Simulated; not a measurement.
# Run report: Al2H4S, single-point calculation

System: Al2H4S.
Method: RHF-CCSD(T), frozen core/def2-TZVPP.

The geometry comes from this level: PBE0-D4/def2-TZVP.

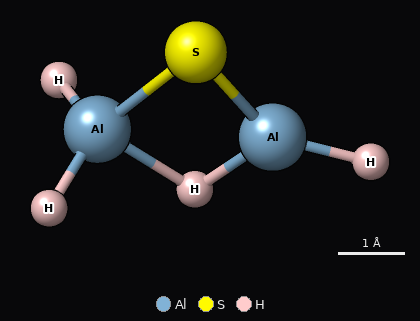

The structure (ball-and-stick view, seen at an oblique angle). Sticks mark near contacts. Bond lengths as drawn: Al–H 1.57 to 1.92 Å and Al–S 2.11 to 2.29 Å.

Input
```yaml
crystal:
  periodic: [false, false, false]
  atoms:
    - {symbol: Al, position_ang: [-0.320815, -0.016593, -0.698746]}
    - {symbol: S, position_ang: [-0.589652, 1.096757, 1.074911]}
    - {symbol: Al, position_ang: [1.166857, -0.303041, 1.504694]}
    - {symbol: H, position_ang: [-0.927081, -0.167714, -2.135583]}
    - {symbol: H, position_ang: [0.838156, -1.600806, 2.349268]}
    - {symbol: H, position_ang: [2.611775, 0.336478, 1.412774]}
    - {symbol: H, position_ang: [0.968099, -0.984754, -0.275191]}
basis:
  gaussian: {orbitals: def2-TZVPP}
correlation: {method: ccsd_t}
```

Hardware: 2 threads of Arm Neoverse V2, 23 GiB of memory available, shared host.

Command:
```bash
dft run in.yaml --threads 2 --pin off --events-out ev --progress --plain --max-ram 4352MiB
```

Output
```
Functional definition: HF
  name "HF"
  cite "Fock, Z. Phys. 61, 126 (1930) doi:10.1007/BF01340294"
  parent pbe
  exchange = exact_x
  correlation = 0
1047 factors; integrals over basis functions are off by at most 1.1e-3 eV
mean field evaluation 1: about -24047.2666 eV, gradient 1.9e1 eV
mean field evaluation 2: about -24047.4610 eV, gradient 1.9e1 eV
mean field evaluation 4: about -24049.0661 eV, gradient 2.4e0 eV
mean field evaluation 8: about -24049.0973 eV, gradient 9.1e-2 eV
mean field evaluation 16: about -24048.6041 eV, gradient 8.3e0 eV
mean field -24049.09741585 eV, -883.7880289689 hartree, gradient 2.6e-6 eV, S^2 0.000000; 0 other end points of the search recorded, 0 dependent functions left out
15 core orbitals not correlated: weight in the atoms' cores, before any rotation towards them, 1.000 or more for the frozen orbitals, at most 0.000 for the correlated occupied ones
reference -24049.09741585 eV, -883.7880289689 hartree; 8, 8 occupied and 159, 159 virtual orbitals, 1047 factors
second order -9.33328748 eV of doubles, -0.00000000 eV of singles
cycle   1  -10.14226363 eV  change   -8.1e-1 eV  update   8.0e-2
cycle   2  -10.49453479 eV  change   -3.5e-1 eV  update   2.6e-2
cycle   3  -10.54314379 eV  change   -4.9e-2 eV  update   1.2e-2
cycle   4  -10.53734761 eV  change    5.8e-3 eV  update   3.8e-3
cycle   5  -10.53675324 eV  change    5.9e-4 eV  update   1.6e-3
cycle   6  -10.53671986 eV  change    3.3e-5 eV  update   5.6e-4
cycle   7  -10.53669319 eV  change    2.7e-5 eV  update   2.0e-4
cycle   8  -10.53678116 eV  change   -8.8e-5 eV  update   7.6e-5
cycle   9  -10.53678552 eV  change   -4.4e-6 eV  update   2.2e-5
cycle  10  -10.53677298 eV  change    1.3e-5 eV  update   8.4e-6
```

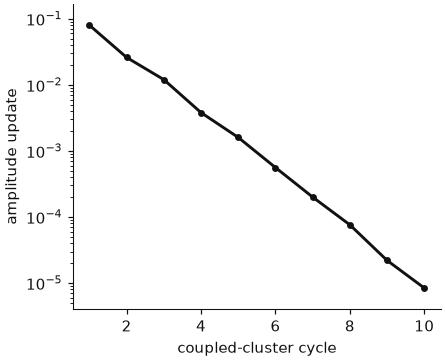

Convergence of the coupled-cluster equations: amplitude update against the coupled-cluster cycle. The residual falls at every step.

```
perturbative correction -0.43435364 eV, -0.0159622018 hartree
Total energy: -24060.06854248 eV, -884.1912104358 hartree
```

Key numbers

| quantity | value |
| --- | --- |
| outcome | converged |
| total energy | −24060.0685 eV |
| mean-field energy | −24049.0974 eV |
| CCSD correlation | −10.5368 eV |
| (T) correction | −0.4344 eV |
| T1 diagnostic | 0.012 |
| SCF solution under orbital rotations | stable |
| wall time | 20 s (CPU time 40 s) |
| peak memory | 1.5 GiB |
